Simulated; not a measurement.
**CH2Ga (quartet): PBE, BLYP, r2SCAN, B97M-V, PBE0, B3LYP, wB97M-V over vertical spin and charge gaps, def2-QZVPP**

Aim: run CH2Ga (quartet) with these functionals over vertical spin and charge gaps, and hold them against the top wave-function level at the same points.

Method: def2-QZVPP, all electrons in the functionals; program: unnamed code, Gaussian basis.

To be run: PBE, BLYP, r2SCAN, B97M-V, PBE0, B3LYP, wB97M-V, at charge 0, quartet; charge 0, doublet; charge 0, sextet; charge 1, triplet; charge 1, quintet (not every functional at every point).

10 further runs of the same task are left out: 1 that didn't finish, 9 set aside as unsound or not needed. Runs told in other sessions of the task aren't counted.

## Step 1: The system

The geometry is a PBE0/def2-TZVP stationary point (not a proven minimum). No spin-orbit coupling is included. The filled d shell of Ga may be among the frozen orbitals whatever the setting's name suggests.

4 atoms, charge 0, spin multiplicity 4.

Atoms are counted from 1 here; the program's logs count them from 0.

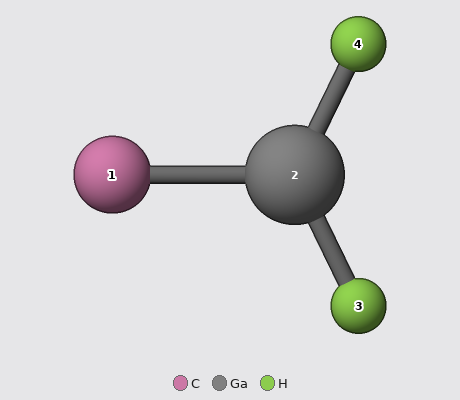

The structure; carbon pink, gallium grey, hydrogen green; atoms are numbered from 1 in the order of the file.

No dispersion term is added; B97M-V, wB97M-V hold VV10 nonlocal correlation. B3LYP takes the VWN-RPA correlation.

The geometry shown and the zero of energy belong to the point charge 0, quartet. The yardstick, RCCSD(T), and other wave-function levels (R restricted, U unrestricted, valence and pair active spaces) come from earlier runs.

## Step 2: PBE, charge 0, quartet

Input file in.yaml:

```yaml
crystal:
  periodic: [false, false, false]
  atoms:
    - {symbol: C, position_ang: [0.000000, 0.000000, 1.687532]}
    - {symbol: Ga, position_ang: [0.000000, 0.000000, -0.263371]}
    - {symbol: H, position_ang: [0.000000, -1.404653, -0.945221]}
    - {symbol: H, position_ang: [0.000000, 1.404653, -0.945221]}
basis:
  gaussian: {orbitals: "def2-QZVPP.json"}
magnetization: {spin_polarized: true, initial_magnetization: 3}
hamiltonian: {xc: {name: PBE}}
output: {orbitals: {seedname: orbitals}}
```

Launch:

```sh
$ dft run in.yaml --threads 1 --pin off --events-out ev --progress --plain --max-ram 2393MiB
```

Output (excerpt; [...] marks lines left out):

```text
Functional definition: PBE
  name "PBE"
  cite "Perdew, Burke & Ernzerhof, Phys. Rev. Lett. 77, 3865 (1996) doi:10.1103/PhysRevLett.77.3865"
  parent pbe
[...]
808 factors; their error is unknown
[...]
mean field -53433.55303140 eV, -1963.6468553407 hartree, gradient 6.5e-6 eV, S^2 3.752722; 0 other end points of the search recorded, 0 dependent functions left out
reference -53433.55307975 eV, -1963.6468571177 hartree; 21, 18 occupied and 185, 188 virtual orbitals, 808 factors
Total energy: -53433.55307975 eV, -1963.6468571177 hartree
```

Run time: 5.5 s. Hardware: 1 thread of Arm Neoverse V1, shared host.

From the report: ⟨S²⟩ of the determinant 3.753 (pure quartet: 3.75).

## Step 3: PBE, charge 0, doublet

Edit in.yaml of step 2 so:

```diff
@@ -9,3 +9,3 @@
   gaussian: {orbitals: "def2-QZVPP.json"}
-magnetization: {spin_polarized: true, initial_magnetization: 3}
+magnetization: {spin_polarized: true, initial_magnetization: 1}
 hamiltonian: {xc: {name: PBE}}
```

Same command.

Output (excerpt; [...] marks lines left out):

```text
Functional definition: PBE
  name "PBE"
  cite "Perdew, Burke & Ernzerhof, Phys. Rev. Lett. 77, 3865 (1996) doi:10.1103/PhysRevLett.77.3865"
  parent pbe
[...]
808 factors; their error is unknown
[...]
mean field -53433.40468591 eV, -1963.6414037445 hartree, gradient 2.5e-6 eV, S^2 1.332745; 21 other end points of the search recorded, 0 dependent functions left out
reference -53433.40473290 eV, -1963.6414054713 hartree; 20, 19 occupied and 186, 187 virtual orbitals, 808 factors
Total energy: -53433.40473290 eV, -1963.6414054713 hartree
```

Wall time 61 s (1 thread of Arm Neoverse V1, shared host); peak memory 0.45 GiB.

From the report: ⟨S²⟩ of the determinant 1.333 (pure doublet: 0.75). The determinant of PBE (⟨S²⟩ 1.33) is far from a pure spin state, so its energy mixes those of several spin states; that is harmless only where they are near-degenerate.

From charge 0, quartet: +14.3 kJ/mol.

## Step 4: PBE, charge 1, triplet

Edit in.yaml of step 3 so:

```diff
@@ -9,3 +9,4 @@
   gaussian: {orbitals: "def2-QZVPP.json"}
-magnetization: {spin_polarized: true, initial_magnetization: 1}
+total_charge: 1
+magnetization: {spin_polarized: true, initial_magnetization: 2}
 hamiltonian: {xc: {name: PBE}}
```

Launched as before.

Output (excerpt; [...] marks lines left out):

```text
Functional definition: PBE
  name "PBE"
  cite "Perdew, Burke & Ernzerhof, Phys. Rev. Lett. 77, 3865 (1996) doi:10.1103/PhysRevLett.77.3865"
  parent pbe
[...]
808 factors; their error is unknown
[...]
mean field -53424.37581130 eV, -1963.3095987227 hartree, gradient 3.8e-6 eV, S^2 2.037280; 6 other end points of the search recorded, 0 dependent functions left out
reference -53424.37585803 eV, -1963.3096004400 hartree; 20, 18 occupied and 186, 188 virtual orbitals, 808 factors
Total energy: -53424.37585803 eV, -1963.3096004400 hartree
```

Run time: 17 s. Hardware: 1 thread of Arm Neoverse V1, shared host; peak memory 0.41 GiB.

From the report: ⟨S²⟩ of the determinant 2.037 (pure triplet: 2.00).

From charge 0, quartet: +885.5 kJ/mol.

## Step 5: PBE, charge 1, quintet

Edit in.yaml of step 4 so:

```diff
@@ -10,3 +10,3 @@
 total_charge: 1
-magnetization: {spin_polarized: true, initial_magnetization: 2}
+magnetization: {spin_polarized: true, initial_magnetization: 4}
 hamiltonian: {xc: {name: PBE}}
```

Same command.

Output (excerpt; [...] marks lines left out):

```text
Functional definition: PBE
  name "PBE"
  cite "Perdew, Burke & Ernzerhof, Phys. Rev. Lett. 77, 3865 (1996) doi:10.1103/PhysRevLett.77.3865"
  parent pbe
[...]
808 factors; their error is unknown
[...]
mean field -53422.16588971 eV, -1963.2283856023 hartree, gradient 6.7e-6 eV, S^2 6.011709; 3 other end points of the search recorded, 0 dependent functions left out
reference -53422.16593887 eV, -1963.2283874088 hartree; 21, 17 occupied and 185, 189 virtual orbitals, 808 factors
Total energy: -53422.16593887 eV, -1963.2283874088 hartree
```

Wall time 11 s (1 thread of Arm Neoverse V1, shared host); peak memory 0.38 GiB.

From the report: ⟨S²⟩ of the determinant 6.012 (pure quintet: 6.00).

From charge 0, quartet: +1098.7 kJ/mol.

## Step 6: BLYP, charge 0, quartet

Edit in.yaml of step 5 so:

```diff
@@ -9,5 +9,3 @@
   gaussian: {orbitals: "def2-QZVPP.json"}
-total_charge: 1
-magnetization: {spin_polarized: true, initial_magnetization: 4}
-hamiltonian: {xc: {name: PBE}}
-output: {orbitals: {seedname: orbitals}}
+magnetization: {spin_polarized: true, initial_magnetization: 3}
+hamiltonian: {xc: {name: BLYP}}
```

Same command.

Output (excerpt; [...] marks lines left out):

```text
Functional definition: BLYP
  name "BLYP"
  cite "Becke, Phys. Rev. A 38, 3098 (1988) doi:10.1103/PhysRevA.38.3098"
  cite "Lee, Yang & Parr, Phys. Rev. B 37, 785 (1988) doi:10.1103/PhysRevB.37.785"
[...]
808 factors; their error is unknown
[...]
mean field -53444.56019559 eV, -1964.0513611637 hartree, gradient 1.0e-5 eV, S^2 3.753396; 0 other end points of the search recorded, 0 dependent functions left out
reference -53444.56051095 eV, -1964.0513727532 hartree; 21, 18 occupied and 185, 188 virtual orbitals, 808 factors
Total energy: -53444.56051095 eV, -1964.0513727532 hartree
```

Wall time 6 s (1 thread of Arm Neoverse V1, shared host).

From the report: ⟨S²⟩ of the determinant 3.753 (pure quartet: 3.75).

## Step 7: BLYP, charge 0, doublet

Edit in.yaml of step 6 so:

```diff
@@ -9,3 +9,3 @@
   gaussian: {orbitals: "def2-QZVPP.json"}
-magnetization: {spin_polarized: true, initial_magnetization: 3}
+magnetization: {spin_polarized: true, initial_magnetization: 1}
 hamiltonian: {xc: {name: BLYP}}
```

Launched as before.

Output (excerpt; [...] marks lines left out):

```text
Functional definition: BLYP
  name "BLYP"
  cite "Becke, Phys. Rev. A 38, 3098 (1988) doi:10.1103/PhysRevA.38.3098"
  cite "Lee, Yang & Parr, Phys. Rev. B 37, 785 (1988) doi:10.1103/PhysRevB.37.785"
[...]
808 factors; their error is unknown
[...]
mean field -53444.57356411 eV, -1964.0518524478 hartree, gradient 9.2e-6 eV, S^2 1.261271; 19 other end points of the search recorded, 0 dependent functions left out
reference -53444.57388163 eV, -1964.0518641166 hartree; 20, 19 occupied and 186, 187 virtual orbitals, 808 factors
Total energy: -53444.57388163 eV, -1964.0518641166 hartree
```

Run time: 61 s. Hardware: 1 thread of Arm Neoverse V1, shared host; peak memory 0.5 GiB.

From the report: ⟨S²⟩ of the determinant 1.261 (pure doublet: 0.75). The determinant of BLYP (⟨S²⟩ 1.26) is far from a pure spin state, so its energy mixes those of several spin states; that is harmless only where they are near-degenerate.

From charge 0, quartet: -1.3 kJ/mol.

## Step 8: BLYP, charge 1, triplet

Edit in.yaml of step 7 so:

```diff
@@ -9,3 +9,4 @@
   gaussian: {orbitals: "def2-QZVPP.json"}
-magnetization: {spin_polarized: true, initial_magnetization: 1}
+total_charge: 1
+magnetization: {spin_polarized: true, initial_magnetization: 2}
 hamiltonian: {xc: {name: BLYP}}
```

Launched as before.

Output (excerpt; [...] marks lines left out):

```text
Functional definition: BLYP
  name "BLYP"
  cite "Becke, Phys. Rev. A 38, 3098 (1988) doi:10.1103/PhysRevA.38.3098"
  cite "Lee, Yang & Parr, Phys. Rev. B 37, 785 (1988) doi:10.1103/PhysRevB.37.785"
[...]
808 factors; their error is unknown
[...]
mean field -53435.61289569 eV, -1963.7225539572 hartree, gradient 1.1e-5 eV, S^2 2.018577; 5 other end points of the search recorded, 0 dependent functions left out
reference -53435.61320747 eV, -1963.7225654151 hartree; 20, 18 occupied and 186, 188 virtual orbitals, 808 factors
Total energy: -53435.61320747 eV, -1963.7225654151 hartree
```

It took 16 s on 1 thread of Arm Neoverse V1, shared host; peak memory 0.38 GiB.

From the report: ⟨S²⟩ of the determinant 2.019 (pure triplet: 2.00).

From charge 0, quartet: +863.3 kJ/mol.

## Step 9: BLYP, charge 1, quintet

Edit in.yaml of step 8 so:

```diff
@@ -10,3 +10,3 @@
 total_charge: 1
-magnetization: {spin_polarized: true, initial_magnetization: 2}
+magnetization: {spin_polarized: true, initial_magnetization: 4}
 hamiltonian: {xc: {name: BLYP}}
```

Launched as before.

Output (excerpt; [...] marks lines left out):

```text
Functional definition: BLYP
  name "BLYP"
  cite "Becke, Phys. Rev. A 38, 3098 (1988) doi:10.1103/PhysRevA.38.3098"
  cite "Lee, Yang & Parr, Phys. Rev. B 37, 785 (1988) doi:10.1103/PhysRevB.37.785"
[...]
808 factors; their error is unknown
[...]
mean field -53433.22388977 eV, -1963.6347596091 hartree, gradient 1.4e-5 eV, S^2 6.011793; 3 other end points of the search recorded, 0 dependent functions left out
reference -53433.22419153 eV, -1963.6347706985 hartree; 21, 17 occupied and 185, 189 virtual orbitals, 808 factors
Total energy: -53433.22419153 eV, -1963.6347706985 hartree
```

It took 13 s on 1 thread of Arm Neoverse V1, shared host; peak memory 0.38 GiB.

From the report: ⟨S²⟩ of the determinant 6.012 (pure quintet: 6.00).

From charge 0, quartet: +1093.8 kJ/mol.

## Step 10: r2SCAN, charge 0, quartet

Edit in.yaml of step 9 so:

```diff
@@ -9,4 +9,3 @@
   gaussian: {orbitals: "def2-QZVPP.json"}
-total_charge: 1
-magnetization: {spin_polarized: true, initial_magnetization: 4}
-hamiltonian: {xc: {name: BLYP}}
+magnetization: {spin_polarized: true, initial_magnetization: 3}
+hamiltonian: {xc: {name: r2SCAN}}
```

Launched as before.

Output (excerpt; [...] marks lines left out):

```text
Functional definition: r2SCAN
  name "r2SCAN"
  cite "Furness, Kaplan, Ning, Perdew & Sun, J. Phys. Chem. Lett. 11, 8208 (2020) doi:10.1021/acs.jpclett.0c02405"
  cite "Furness, Kaplan, Ning, Perdew & Sun, J. Phys. Chem. Lett. 11, 9248 (2020) doi:10.1021/acs.jpclett.0c03077"
  parent r2scan
[...]
808 factors; their error is unknown
[...]
mean field -53442.29292901 eV, -1963.9680406540 hartree, gradient 2.7e-5 eV, S^2 3.754842; 0 other end points of the search recorded, 0 dependent functions left out
reference -53442.29294803 eV, -1963.9680413530 hartree; 21, 18 occupied and 185, 188 virtual orbitals, 808 factors
Total energy: -53442.29294803 eV, -1963.9680413530 hartree
```

It took 13 s on 1 thread of Arm Neoverse V1, shared host; peak memory 0.27 GiB.

From the report: ⟨S²⟩ of the determinant 3.755 (pure quartet: 3.75).

## Step 11: r2SCAN, charge 0, doublet

Edit in.yaml of step 10 so:

```diff
@@ -9,3 +9,3 @@
   gaussian: {orbitals: "def2-QZVPP.json"}
-magnetization: {spin_polarized: true, initial_magnetization: 3}
+magnetization: {spin_polarized: true, initial_magnetization: 1}
 hamiltonian: {xc: {name: r2SCAN}}
```

Launched as before.

Output (excerpt; [...] marks lines left out):

```text
Functional definition: r2SCAN
  name "r2SCAN"
  cite "Furness, Kaplan, Ning, Perdew & Sun, J. Phys. Chem. Lett. 11, 8208 (2020) doi:10.1021/acs.jpclett.0c02405"
  cite "Furness, Kaplan, Ning, Perdew & Sun, J. Phys. Chem. Lett. 11, 9248 (2020) doi:10.1021/acs.jpclett.0c03077"
  parent r2scan
[...]
808 factors; their error is unknown
[...]
mean field -53442.01333412 eV, -1963.9577657312 hartree, gradient 7.8e-6 eV, S^2 1.468437; 17 other end points of the search recorded, 0 dependent functions left out
reference -53442.01335306 eV, -1963.9577664273 hartree; 20, 19 occupied and 186, 187 virtual orbitals, 808 factors
Total energy: -53442.01335306 eV, -1963.9577664273 hartree
```

It took 2.9 min on 1 thread of Arm Neoverse V1, shared host; peak memory 0.55 GiB.

From the report: ⟨S²⟩ of the determinant 1.468 (pure doublet: 0.75). The determinant of r2SCAN (⟨S²⟩ 1.47) is far from a pure spin state, so its energy mixes those of several spin states; that is harmless only where they are near-degenerate.

From charge 0, quartet: +27.0 kJ/mol.

## Step 12: r2SCAN, charge 1, triplet

Edit in.yaml of step 11 so:

```diff
@@ -9,3 +9,4 @@
   gaussian: {orbitals: "def2-QZVPP.json"}
-magnetization: {spin_polarized: true, initial_magnetization: 1}
+total_charge: 1
+magnetization: {spin_polarized: true, initial_magnetization: 2}
 hamiltonian: {xc: {name: r2SCAN}}
```

Launched as before.

Output (excerpt; [...] marks lines left out):

```text
Functional definition: r2SCAN
  name "r2SCAN"
  cite "Furness, Kaplan, Ning, Perdew & Sun, J. Phys. Chem. Lett. 11, 8208 (2020) doi:10.1021/acs.jpclett.0c02405"
  cite "Furness, Kaplan, Ning, Perdew & Sun, J. Phys. Chem. Lett. 11, 9248 (2020) doi:10.1021/acs.jpclett.0c03077"
  parent r2scan
[...]
808 factors; their error is unknown
[...]
mean field -53432.92361415 eV, -1963.6237246835 hartree, gradient 2.5e-5 eV, S^2 2.030675; 6 other end points of the search recorded, 0 dependent functions left out
reference -53432.92363034 eV, -1963.6237252787 hartree; 20, 18 occupied and 186, 188 virtual orbitals, 808 factors
Total energy: -53432.92363034 eV, -1963.6237252787 hartree
```

It took 42 s on 1 thread of Arm Neoverse V1, shared host; peak memory 0.48 GiB.

From the report: ⟨S²⟩ of the determinant 2.031 (pure triplet: 2.00).

From charge 0, quartet: +904.0 kJ/mol.

## Step 13: r2SCAN, charge 1, quintet

Edit in.yaml of step 12 so:

```diff
@@ -10,3 +10,3 @@
 total_charge: 1
-magnetization: {spin_polarized: true, initial_magnetization: 2}
+magnetization: {spin_polarized: true, initial_magnetization: 4}
 hamiltonian: {xc: {name: r2SCAN}}
```

Same command.

Output (excerpt; [...] marks lines left out):

```text
Functional definition: r2SCAN
  name "r2SCAN"
  cite "Furness, Kaplan, Ning, Perdew & Sun, J. Phys. Chem. Lett. 11, 8208 (2020) doi:10.1021/acs.jpclett.0c02405"
  cite "Furness, Kaplan, Ning, Perdew & Sun, J. Phys. Chem. Lett. 11, 9248 (2020) doi:10.1021/acs.jpclett.0c03077"
  parent r2scan
[...]
808 factors; their error is unknown
[...]
mean field -53430.84114386 eV, -1963.5471953120 hartree, gradient 4.3e-5 eV, S^2 6.025361; 3 other end points of the search recorded, 0 dependent functions left out
reference -53430.84116056 eV, -1963.5471959258 hartree; 21, 17 occupied and 185, 189 virtual orbitals, 808 factors
Total energy: -53430.84116056 eV, -1963.5471959258 hartree
```

It took 24 s on 1 thread of Arm Neoverse V1, shared host; peak memory 0.43 GiB.

From the report: ⟨S²⟩ of the determinant 6.025 (pure quintet: 6.00).

From charge 0, quartet: +1104.9 kJ/mol.

## Step 14: B97M-V, charge 0, quartet

Edit in.yaml of step 13 so:

```diff
@@ -9,4 +9,3 @@
   gaussian: {orbitals: "def2-QZVPP.json"}
-total_charge: 1
-magnetization: {spin_polarized: true, initial_magnetization: 4}
-hamiltonian: {xc: {name: r2SCAN}}
+magnetization: {spin_polarized: true, initial_magnetization: 3}
+hamiltonian: {xc: {name: B97M-V}}
```

Launched as before.

Output (excerpt; [...] marks lines left out):

```text
Functional definition: B97M-V
  name "B97M-V"
  cite "Mardirossian & Head-Gordon, J. Chem. Phys. 142, 074111 (2015) doi:10.1063/1.4907719"
  cite "Becke, J. Chem. Phys. 107, 8554 (1997) doi:10.1063/1.475007"
  cite "Vydrov & Van Voorhis, J. Chem. Phys. 133, 244103 (2010) doi:10.1063/1.3521275"
  # Of w^i u^j: cxij and so on, Table III.
[...]
  gx(w, u) = cx00 + cx01*u + cx02*u^2 + (cx10 + cx11*u)*w
[...]
  gos(w, u) = cos00 + cos01*u + cos03*u^3 + cos10*w + cos32*w^3*u^2
[...]
      + integral(e_c_pw_mod_opposite_spin*gos(b97_w_opposite, b97_u_opposite)) + vv10(b, c)
808 factors; their error is unknown
[...]
mean field -53433.21219222 eV, -1963.6343297321 hartree, gradient 3.3e-5 eV, S^2 3.756184; 0 other end points of the search recorded, 0 dependent functions left out
reference -53433.21226071 eV, -1963.6343322490 hartree; 21, 18 occupied and 185, 188 virtual orbitals, 808 factors
Total energy: -53433.21226071 eV, -1963.6343322490 hartree
```

Wall time 19 s (1 thread of Arm Neoverse V1, shared host); peak memory 0.33 GiB.

From the report: ⟨S²⟩ of the determinant 3.756 (pure quartet: 3.75).

## Step 15: B97M-V, charge 0, doublet

Edit in.yaml of step 14 so:

```diff
@@ -9,3 +9,3 @@
   gaussian: {orbitals: "def2-QZVPP.json"}
-magnetization: {spin_polarized: true, initial_magnetization: 3}
+magnetization: {spin_polarized: true, initial_magnetization: 1}
 hamiltonian: {xc: {name: B97M-V}}
```

Same command.

Output (excerpt; [...] marks lines left out):

```text
Functional definition: B97M-V
  name "B97M-V"
  cite "Mardirossian & Head-Gordon, J. Chem. Phys. 142, 074111 (2015) doi:10.1063/1.4907719"
  cite "Becke, J. Chem. Phys. 107, 8554 (1997) doi:10.1063/1.475007"
  cite "Vydrov & Van Voorhis, J. Chem. Phys. 133, 244103 (2010) doi:10.1063/1.3521275"
  # Of w^i u^j: cxij and so on, Table III.
[...]
  gx(w, u) = cx00 + cx01*u + cx02*u^2 + (cx10 + cx11*u)*w
[...]
  gos(w, u) = cos00 + cos01*u + cos03*u^3 + cos10*w + cos32*w^3*u^2
[...]
      + integral(e_c_pw_mod_opposite_spin*gos(b97_w_opposite, b97_u_opposite)) + vv10(b, c)
808 factors; their error is unknown
[...]
mean field -53432.85451915 eV, -1963.6211854892 hartree, gradient 1.4e-5 eV, S^2 1.166533; 20 other end points of the search recorded, 0 dependent functions left out
reference -53432.85458586 eV, -1963.6211879406 hartree; 20, 19 occupied and 186, 187 virtual orbitals, 808 factors
Total energy: -53432.85458586 eV, -1963.6211879406 hartree
```

Run time: 3.3 min. Hardware: 1 thread of Arm Neoverse V1, shared host; peak memory 0.64 GiB.

From the report: ⟨S²⟩ of the determinant 1.167 (pure doublet: 0.75).

From charge 0, quartet: +34.5 kJ/mol.

## Step 16: B97M-V, charge 1, triplet

Edit in.yaml of step 15 so:

```diff
@@ -9,3 +9,4 @@
   gaussian: {orbitals: "def2-QZVPP.json"}
-magnetization: {spin_polarized: true, initial_magnetization: 1}
+total_charge: 1
+magnetization: {spin_polarized: true, initial_magnetization: 2}
 hamiltonian: {xc: {name: B97M-V}}
```

Launched as before.

Output (excerpt; [...] marks lines left out):

```text
Functional definition: B97M-V
  name "B97M-V"
  cite "Mardirossian & Head-Gordon, J. Chem. Phys. 142, 074111 (2015) doi:10.1063/1.4907719"
  cite "Becke, J. Chem. Phys. 107, 8554 (1997) doi:10.1063/1.475007"
  cite "Vydrov & Van Voorhis, J. Chem. Phys. 133, 244103 (2010) doi:10.1063/1.3521275"
  # Of w^i u^j: cxij and so on, Table III.
[...]
  gx(w, u) = cx00 + cx01*u + cx02*u^2 + (cx10 + cx11*u)*w
[...]
  gos(w, u) = cos00 + cos01*u + cos03*u^3 + cos10*w + cos32*w^3*u^2
[...]
      + integral(e_c_pw_mod_opposite_spin*gos(b97_w_opposite, b97_u_opposite)) + vv10(b, c)
808 factors; their error is unknown
[...]
mean field -53423.84995595 eV, -1963.2902738951 hartree, gradient 2.1e-5 eV, S^2 2.042178; 4 other end points of the search recorded, 0 dependent functions left out
reference -53423.85002061 eV, -1963.2902762712 hartree; 20, 18 occupied and 186, 188 virtual orbitals, 808 factors
Total energy: -53423.85002061 eV, -1963.2902762712 hartree
```

Run time: 42 s. Hardware: 1 thread of Arm Neoverse V1, shared host; peak memory 0.49 GiB.

From the report: ⟨S²⟩ of the determinant 2.042 (pure triplet: 2.00).

From charge 0, quartet: +903.3 kJ/mol.

## Step 17: B97M-V, charge 1, quintet

Edit in.yaml of step 16 so:

```diff
@@ -10,3 +10,3 @@
 total_charge: 1
-magnetization: {spin_polarized: true, initial_magnetization: 2}
+magnetization: {spin_polarized: true, initial_magnetization: 4}
 hamiltonian: {xc: {name: B97M-V}}
```

Same command.

Output (excerpt; [...] marks lines left out):

```text
Functional definition: B97M-V
  name "B97M-V"
  cite "Mardirossian & Head-Gordon, J. Chem. Phys. 142, 074111 (2015) doi:10.1063/1.4907719"
  cite "Becke, J. Chem. Phys. 107, 8554 (1997) doi:10.1063/1.475007"
  cite "Vydrov & Van Voorhis, J. Chem. Phys. 133, 244103 (2010) doi:10.1063/1.3521275"
  # Of w^i u^j: cxij and so on, Table III.
[...]
  gx(w, u) = cx00 + cx01*u + cx02*u^2 + (cx10 + cx11*u)*w
[...]
  gos(w, u) = cos00 + cos01*u + cos03*u^3 + cos10*w + cos32*w^3*u^2
[...]
      + integral(e_c_pw_mod_opposite_spin*gos(b97_w_opposite, b97_u_opposite)) + vv10(b, c)
808 factors; their error is unknown
[...]
mean field -53421.42688874 eV, -1963.2012278176 hartree, gradient 1.6e-5 eV, S^2 6.012327; 3 other end points of the search recorded, 0 dependent functions left out
reference -53421.42695688 eV, -1963.2012303214 hartree; 21, 17 occupied and 185, 189 virtual orbitals, 808 factors
Total energy: -53421.42695688 eV, -1963.2012303214 hartree
```

Wall time 44 s (1 thread of Arm Neoverse V1, shared host); peak memory 0.49 GiB.

From the report: ⟨S²⟩ of the determinant 6.012 (pure quintet: 6.00).

From charge 0, quartet: +1137.1 kJ/mol.

[end of part 1 of 2]
